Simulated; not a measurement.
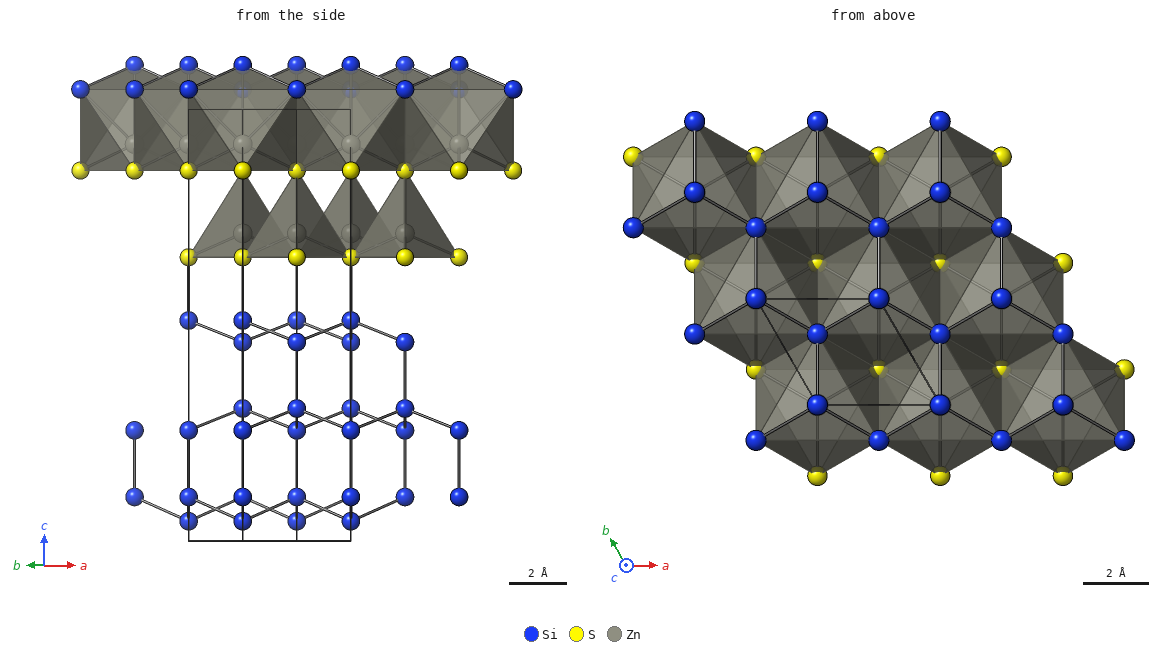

A polyhedral picture of a periodic stack of two materials, seen from the side and from above; the box is the simulation cell in a reduced setting, and 2×2 cells are drawn in the plane (a layer on the cell's face shows at both ends).

### Give the two components and their Miller indices.

Si (1 1 1) (Fd-3m, 6 atoms) and ZnS (1 1 1) (F-43m, 4 atoms).

### Give the in-plane cell and the period of the stack.

The in-plane vectors are 3.82 and 3.82 Å long, those of Si, to which ZnS is strained; the stack repeats after 15.2 Å.

The atoms and the stacking vector were relaxed with DFT LDA, scalar-relativistic, plane waves, PAW, the in-plane cell held. The two parents, named as they started, are listed structures, not always the stable forms, and thin layers can change their stacking on relaxation.

Timing: the LDA cell relaxation behind this (10 atoms in its input) took 54 s of wall time on 4 threads of Intel Xeon at 2.7 GHz, with a peak memory of 0.61 GiB. The host was shared, so the time is rough. The program was a development build.
